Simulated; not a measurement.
**Run report: C6H15GaO, geometry relaxation (part 1 of 2)**

The run: geometry relaxation of C6H15GaO. Method and program: RKS PBE0-D4/def2-TZVP.

The geometry is a transition state displaced along its imaginary mode. The reaction was set up to form Ga1–O5 and C2–C6 and to break Ga1–C2 (atoms counted from 1 in the order of the input); sticks are drawn by distance alone. Figures and captions count atoms from 1; the log counts them from 0 in places.

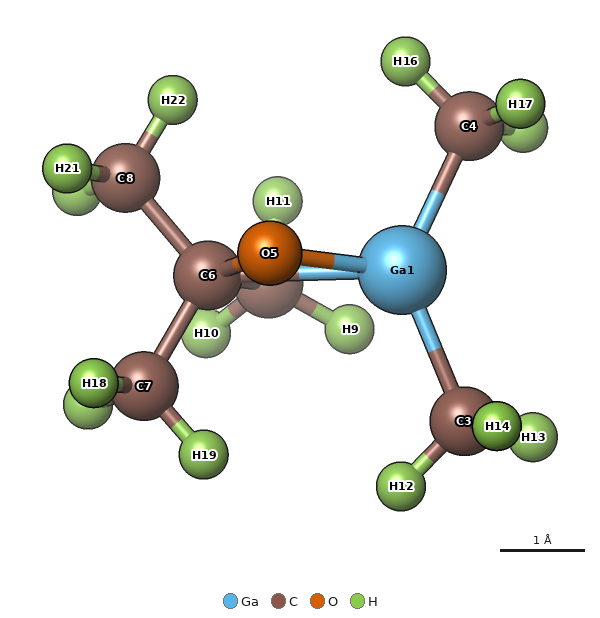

*The structure as given in the input (ball-and-stick view, seen at a tilt; atoms are numbered from 1 in the order of the input). Sticks mark near contacts.*

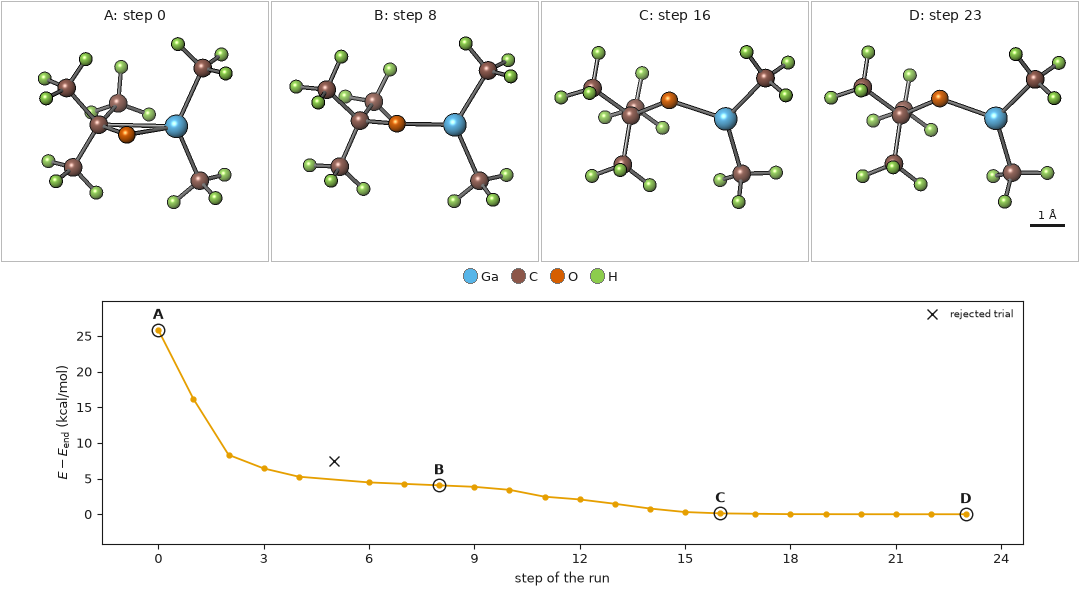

*Frames of the relaxation (ball-and-stick view, seen at a tilt) above the curves, on which the letters mark them (the first geometry is step 0 here and step 1 in the log).*

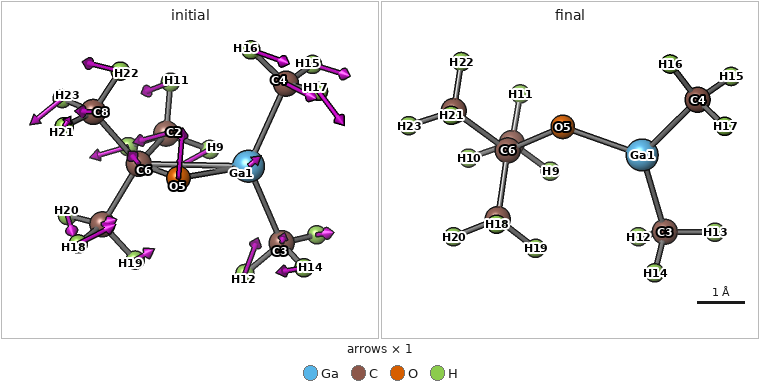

*Before (left) and after (right) the relaxation, at one scale (ball-and-stick view, seen at a tilt). The pink arrows give the displacements, at true length.*

O5 moves most after the best rigid fit: 1.40 Å. By element the largest moves are O 1.40 Å, H 1.28 Å, C 1.06 Å, Ga 0.38 Å. Among the contacts that change: Ga1–C6 2.341 → 2.916 Å, C2–C6 1.676 → 1.525 Å, C2–H9 1.141 → 1.093 Å, C6–C7 1.546 → 1.525 Å. Among the angles that change: Ga1–O5–C6 92.8° → 130.4°, C6–C2–H9 126.8° → 110.8°, C2–C6–O5 122.2° → 109.9°. The energy falls by 25.8 kcal/mol in 23 geometry steps. The largest force component goes from 1.6 to 0.0026 eV/Å. The line search rejected the trial step at point 5 (counted from 0) and went back. (Atoms are counted from 1 in the order of the input.)

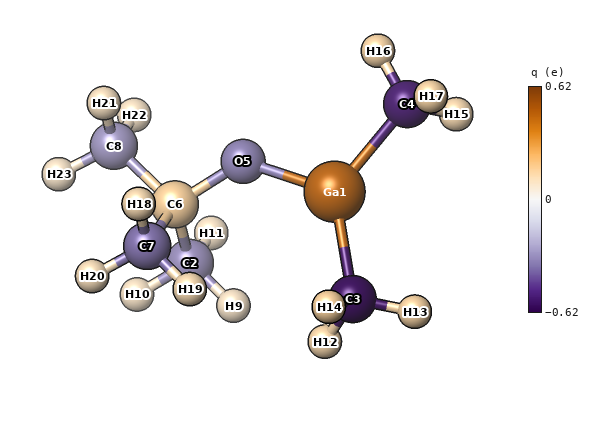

*Mulliken charges, as the colour of each atom (ball-and-stick view, seen at a tilt; atoms are numbered from 1 in the order of the input; Mulliken charges depend strongly on the basis).*

By element: Ga +0.48, C −0.59 to +0.18, O −0.37 and H +0.10 to +0.16 e.

The input that produced these results follows, with the program's output.

## Input file
```yaml
crystal:
  periodic: [false, false, false]
  atoms:
    - {symbol: Ga, position_ang: [-1.388598, 0.029215, 0.084158]}
    - {symbol: C, position_ang: [0.725600, -1.010475, -0.533967]}
    - {symbol: C, position_ang: [-2.087711, 0.709107, -1.613014]}
    - {symbol: C, position_ang: [-2.030038, -1.359094, 1.307200]}
    - {symbol: O, position_ang: [-0.182661, 1.117630, 0.864730]}
    - {symbol: C, position_ang: [0.907230, 0.444463, 0.277803]}
    - {symbol: C, position_ang: [1.587560, 1.435389, -0.694304]}
    - {symbol: C, position_ang: [1.878204, 0.042806, 1.405126]}
    - {symbol: H, position_ang: [-0.089185, -1.274994, -1.288376]}
    - {symbol: H, position_ang: [1.625967, -1.009675, -1.165122]}
    - {symbol: H, position_ang: [0.755186, -1.879058, 0.141926]}
    - {symbol: H, position_ang: [-1.317616, 1.170734, -2.233947]}
    - {symbol: H, position_ang: [-2.626890, -0.035026, -2.197195]}
    - {symbol: H, position_ang: [-2.788854, 1.495819, -1.320369]}
    - {symbol: H, position_ang: [-2.348597, -2.284818, 0.831362]}
    - {symbol: H, position_ang: [-1.293151, -1.574303, 2.082438]}
    - {symbol: H, position_ang: [-2.899576, -0.907936, 1.795244]}
    - {symbol: H, position_ang: [1.848524, 2.379615, -0.194327]}
    - {symbol: H, position_ang: [0.896162, 1.684537, -1.501940]}
    - {symbol: H, position_ang: [2.498028, 1.007442, -1.118712]}
    - {symbol: H, position_ang: [2.254881, 0.913684, 1.958356]}
    - {symbol: H, position_ang: [1.348301, -0.590472, 2.119367]}
    - {symbol: H, position_ang: [2.727336, -0.504689, 0.993862]}
basis:
  gaussian: {orbitals: def2-TZVP}
hamiltonian: {xc: pbe0, dispersion: d4}
relax: {f_tol: 0.005, max_steps: 200}
```

Command:
```bash
dft run in.yaml --threads 4 --pin off --events-out ev --progress --plain --max-ram 46080MiB --backend cuda --devices 0, --max-vram 37GiB
```

## Log
```
Functional definition: PBE0
  name "PBE0"
  cite "Adamo & Barone, J. Chem. Phys. 110, 6158 (1999) doi:10.1063/1.478522"
  cite "Perdew, Burke & Ernzerhof, Phys. Rev. Lett. 77, 3865 (1996) doi:10.1103/PhysRevLett.77.3865"
  parent pbe
  parameter a = 0.25
  parameter kappa = 0.804
  parameter beta = 0.06672455060314922
  exchange = (1 - a)*pbe_x(kappa = kappa, mu = beta*pi^2/3) + a*exact_x
  correlation = pbe_c(beta = beta)
2304 factors; their error is unknown
mean field evaluation 1: about -60856.4315 eV, gradient 1.0e2 eV
mean field evaluation 2: about -60845.8227 eV, gradient 1.2e2 eV
mean field evaluation 4: about -60877.9797 eV, gradient 6.6e0 eV
mean field evaluation 8: about -60878.0639 eV, gradient 4.0e-1 eV
mean field evaluation 16: about -60878.2199 eV, gradient 8.9e-3 eV
mean field -60878.21985941 eV, -2237.2333150938 hartree, gradient 2.8e-5 eV, S^2 0.000000; 0 other end points of the search recorded, 0 dependent functions left out
the calculation of the forces begins
reference -60878.21990161 eV, -2237.2333166447 hartree; 45, 45 occupied and 310, 310 virtual orbitals, 2304 factors
relax step   1: F+E_penalty+E_count = -60878.74939827 eV  Δ(F+E_penalty+E_count) = +0.000e0 eV  max|allowed force component| = 1.636e0 eV/Å  Δτ_max = 0.0000 Å  (32 SCF iters, accepted)
these checks for a lower state are left out or cut short: starts, cluster_reference, orbital_swaps, neighbouring_geometries, increment
2304 factors; their error is unknown
mean field -60878.64563245 eV, -2237.2489619644 hartree, gradient 1.2e-5 eV, S^2 0.000000; 0 other end points of the search recorded, 0 dependent functions left out
[... from here on the field's lines of each further geometry are left out, up to the last ...]
relax step   2: F+E_penalty+E_count = -60879.16873188 eV  Δ(F+E_penalty+E_count) = -4.193e-1 eV  max|allowed force component| = 8.969e-1 eV/Å  Δτ_max = 0.1935 Å  (32 SCF iters, accepted)
relax step   3: F+E_penalty+E_count = -60879.50865049 eV  Δ(F+E_penalty+E_count) = -3.399e-1 eV  max|allowed force component| = 4.721e-1 eV/Å  Δτ_max = 0.1949 Å  (37 SCF iters, accepted)
relax step   4: F+E_penalty+E_count = -60879.59119514 eV  Δ(F+E_penalty+E_count) = -8.254e-2 eV  max|allowed force component| = 4.726e-1 eV/Å  Δτ_max = 0.1927 Å  (32 SCF iters, accepted)
relax step   5: F+E_penalty+E_count = -60879.64156009 eV  Δ(F+E_penalty+E_count) = -5.036e-2 eV  max|allowed force component| = 6.093e-1 eV/Å  Δτ_max = 0.1955 Å  (32 SCF iters, accepted)
relax step   6: F+E_penalty+E_count = -60879.54522548 eV  Δ(F+E_penalty+E_count) = +9.633e-2 eV  max|allowed force component| = 1.655e0 eV/Å  Δτ_max = 0.1999 Å  (33 SCF iters, rejected (line search))
relax step   7: F+E_penalty+E_count = -60879.67628770 eV  Δ(F+E_penalty+E_count) = -3.473e-2 eV  max|allowed force component| = 1.321e-1 eV/Å  Δτ_max = 0.0964 Å  (31 SCF iters, accepted)
relax step   8: F+E_penalty+E_count = -60879.68513395 eV  Δ(F+E_penalty+E_count) = -8.846e-3 eV  max|allowed force component| = 1.104e-1 eV/Å  Δτ_max = 0.0860 Å  (32 SCF iters, accepted)
relax step   9: F+E_penalty+E_count = -60879.69411332 eV  Δ(F+E_penalty+E_count) = -8.979e-3 eV  max|allowed force component| = 1.943e-1 eV/Å  Δτ_max = 0.1324 Å  (32 SCF iters, accepted)
relax step  10: F+E_penalty+E_count = -60879.70315664 eV  Δ(F+E_penalty+E_count) = -9.043e-3 eV  max|allowed force component| = 3.928e-1 eV/Å  Δτ_max = 0.1956 Å  (31 SCF iters, accepted)
relax step  11: F+E_penalty+E_count = -60879.72143311 eV  Δ(F+E_penalty+E_count) = -1.828e-2 eV  max|allowed force component| = 3.663e-1 eV/Å  Δτ_max = 0.0798 Å  (30 SCF iters, accepted)
relax step  12: F+E_penalty+E_count = -60879.76318554 eV  Δ(F+E_penalty+E_count) = -4.175e-2 eV  max|allowed force component| = 3.121e-1 eV/Å  Δτ_max = 0.1967 Å  (31 SCF iters, accepted)
relax step  13: F+E_penalty+E_count = -60879.77990336 eV  Δ(F+E_penalty+E_count) = -1.672e-2 eV  max|allowed force component| = 4.489e-1 eV/Å  Δτ_max = 0.1953 Å  (31 SCF iters, accepted)
relax step  14: F+E_penalty+E_count = -60879.80626205 eV  Δ(F+E_penalty+E_count) = -2.636e-2 eV  max|allowed force component| = 7.496e-1 eV/Å  Δτ_max = 0.1350 Å  (31 SCF iters, accepted)
relax step  15: F+E_penalty+E_count = -60879.83518146 eV  Δ(F+E_penalty+E_count) = -2.892e-2 eV  max|allowed force component| = 4.380e-1 eV/Å  Δτ_max = 0.1414 Å  (31 SCF iters, accepted)
relax step  16: F+E_penalty+E_count = -60879.85652089 eV  Δ(F+E_penalty+E_count) = -2.134e-2 eV  max|allowed force component| = 1.229e-1 eV/Å  Δτ_max = 0.1979 Å  (31 SCF iters, accepted)
relax step  17: F+E_penalty+E_count = -60879.86459325 eV  Δ(F+E_penalty+E_count) = -8.072e-3 eV  max|allowed force component| = 8.444e-2 eV/Å  Δτ_max = 0.1016 Å  (31 SCF iters, accepted)
relax step  18: F+E_penalty+E_count = -60879.86705214 eV  Δ(F+E_penalty+E_count) = -2.459e-3 eV  max|allowed force component| = 1.911e-1 eV/Å  Δτ_max = 0.1285 Å  (30 SCF iters, accepted)
relax step  19: F+E_penalty+E_count = -60879.86930280 eV  Δ(F+E_penalty+E_count) = -2.251e-3 eV  max|allowed force component| = 3.461e-2 eV/Å  Δτ_max = 0.0128 Å  (33 SCF iters, accepted)
relax step  20: F+E_penalty+E_count = -60879.86945759 eV  Δ(F+E_penalty+E_count) = -1.548e-4 eV  max|allowed force component| = 6.941e-2 eV/Å  Δτ_max = 0.0137 Å  (33 SCF iters, accepted)
relax step  21: F+E_penalty+E_count = -60879.86978213 eV  Δ(F+E_penalty+E_count) = -3.245e-4 eV  max|allowed force component| = 9.080e-3 eV/Å  Δτ_max = 0.0215 Å  (32 SCF iters, accepted)
relax step  22: F+E_penalty+E_count = -60879.86983889 eV  Δ(F+E_penalty+E_count) = -5.676e-5 eV  max|allowed force component| = 1.006e-2 eV/Å  Δτ_max = 0.0198 Å  (32 SCF iters, accepted)
relax step  23: F+E_penalty+E_count = -60879.86985147 eV  Δ(F+E_penalty+E_count) = -1.259e-5 eV  max|allowed force component| = 1.137e-2 eV/Å  Δτ_max = 0.0110 Å  (33 SCF iters, accepted)
the calculation of the forces begins
reference -60879.38349152 eV, -2237.2760777852 hartree; 45, 45 occupied and 310, 310 virtual orbitals, 2304 factors
relax step  24: F+E_penalty+E_count = -60879.86986845 eV  Δ(F+E_penalty+E_count) = -1.697e-5 eV  max|allowed force component| = 2.619e-3 eV/Å  Δτ_max = 0.0020 Å  (33 SCF iters, accepted)
2304 factors; their error is unknown
mean field evaluation 192: about -60833.1836 eV, gradient 1.5e2 eV
mean field -60879.38344735 eV, -2237.2760761621 hartree, gradient 1.5e-5 eV, S^2 0.000000; 1 other end points of the search recorded, 0 dependent functions left out
the calculation of the forces begins
reference -60879.38349152 eV, -2237.2760777852 hartree; 45, 45 occupied and 310, 310 virtual orbitals, 2304 factors
Total energy: -60879.86991261 eV, -2237.2939534306 hartree
Atom 0 at    -1.650360    -0.233229     0.188467 Å, force     0.001994    -0.002016     0.000835 eV/Å
Atom 1 at     1.546735    -0.939535    -0.928761 Å, force    -0.000147    -0.000029    -0.000600 eV/Å
Atom 2 at    -2.069677     0.392698    -1.629491 Å, force    -0.000254     0.000015     0.000858 eV/Å
Atom 3 at    -2.900822    -0.860733     1.558950 Å, force    -0.000641    -0.000193    -0.000662 eV/Å
Atom 4 at     0.032076    -0.268564     0.815770 Å, force     0.000439     0.002619    -0.001382 eV/Å
Atom 5 at     1.251043     0.061360     0.183341 Å, force    -0.002144    -0.001386     0.000609 eV/Å
Atom 6 at     1.198622     1.477855    -0.379257 Å, force     0.000901     0.000308     0.000463 eV/Å
Atom 7 at     2.327352    -0.027588     1.257817 Å, force     0.000369     0.000315    -0.000033 eV/Å
Atom 8 at     0.784529    -0.886088    -1.710846 Å, force     0.000285     0.000009     0.000064 eV/Å
Atom 9 at     2.517027    -0.745022    -1.392771 Å, force     0.000176     0.000003    -0.000012 eV/Å
Atom 10 at     1.555031    -1.953983    -0.523850 Å, force    -0.000241    -0.000013     0.000334 eV/Å
Atom 11 at    -1.316876     0.083009    -2.355734 Å, force     0.000328    -0.000324    -0.000119 eV/Å
Atom 12 at    -3.043588     0.019327    -1.951437 Å, force    -0.000753    -0.000255    -0.000517 eV/Å
Atom 13 at    -2.110968     1.485552    -1.640555 Å, force     0.000010     0.000425    -0.000216 eV/Å
Atom 14 at    -3.373713    -1.795600     1.246858 Å, force    -0.000355     0.000526    -0.000309 eV/Å
Atom 15 at    -2.374087    -1.032844     2.497788 Å, force     0.000385     0.000123    -0.000166 eV/Å
Atom 16 at    -3.699269    -0.133900     1.725919 Å, force     0.000116     0.000046     0.000509 eV/Å
Atom 17 at     0.949101     2.185547     0.415110 Å, force    -0.000044     0.000011     0.000322 eV/Å
Atom 18 at     0.444393     1.557954    -1.166138 Å, force    -0.000348    -0.000124     0.000261 eV/Å
Atom 19 at     2.160855     1.769361    -0.807751 Å, force     0.000010     0.000096    -0.000185 eV/Å
Atom 20 at     2.107326     0.674170     2.065018 Å, force     0.000023     0.000070     0.000166 eV/Å
Atom 21 at     2.350006    -1.034440     1.679640 Å, force    -0.000121    -0.000185    -0.000091 eV/Å
Atom 22 at     3.315365     0.204594     0.852211 Å, force     0.000013    -0.000043    -0.000129 eV/Å
Dipole moment:    -0.135664     0.064492    -0.228111 e Å
```

## Trajectory as extended XYZ (Å, eV, eV/Å), 10 of the 24 frames kept, from step=1 to step=24
```
23
Properties=species:S:1:pos:R:3:forces:R:3 step=1 energy=-60878.74940
Ga   -1.3886    0.0292    0.0842   -1.2697  -0.3586  -0.1961
C     0.7256   -1.0105   -0.5340   -0.2181   0.1224  -0.3827
C    -2.0877    0.7091   -1.6130   -0.1412   0.0825   0.1033
C    -2.0300   -1.3591    1.3072   -0.1451   0.1559   0.0130
O    -0.1827    1.1176    0.8647    0.3453  -0.5385  -0.2941
C     0.9072    0.4445    0.2778    1.6358   0.3704   0.2601
C     1.5876    1.4354   -0.6943   -0.1922  -0.3227   0.1097
C     1.8782    0.0428    1.4051   -0.1612   0.1227  -0.2155
H    -0.0892   -1.2750   -1.2884    0.5950   0.8460   0.7898
H     1.6260   -1.0097   -1.1651   -0.2147  -0.1818   0.2468
H     0.7552   -1.8791    0.1419    0.1061   0.4492  -0.0291
H    -1.3176    1.1707   -2.2339    0.0092  -0.0476   0.0684
H    -2.6269   -0.0350   -2.1972   -0.0544  -0.0281  -0.0426
H    -2.7889    1.4958   -1.3204   -0.0997   0.0572  -0.1879
H    -2.3486   -2.2848    0.8314   -0.0263  -0.0451  -0.0471
H    -1.2932   -1.5743    2.0824    0.0172   0.0088  -0.0495
H    -2.8996   -0.9079    1.7952   -0.0736  -0.1616   0.1110
H     1.8485    2.3796   -0.1943   -0.1732  -0.3785   0.1106
H     0.8962    1.6845   -1.5019    0.0546  -0.0254  -0.0832
H     2.4980    1.0074   -1.1187    0.0426   0.0338  -0.0878
H     2.2549    0.9137    1.9584   -0.1994  -0.0312  -0.2840
H     1.3483   -0.5905    2.1194    0.0453  -0.0657  -0.0133
H     2.7273   -0.5047    0.9939    0.1177  -0.0640   0.1003
```

Cost: the PBE0-D4/def2-TZVP run behind this (23 atoms in its input) took 39 s of wall time on one NVIDIA H100 GPU, with 4 threads of AMD EPYC 7R13. The host and GPU were shared with other jobs. The program was a development build.
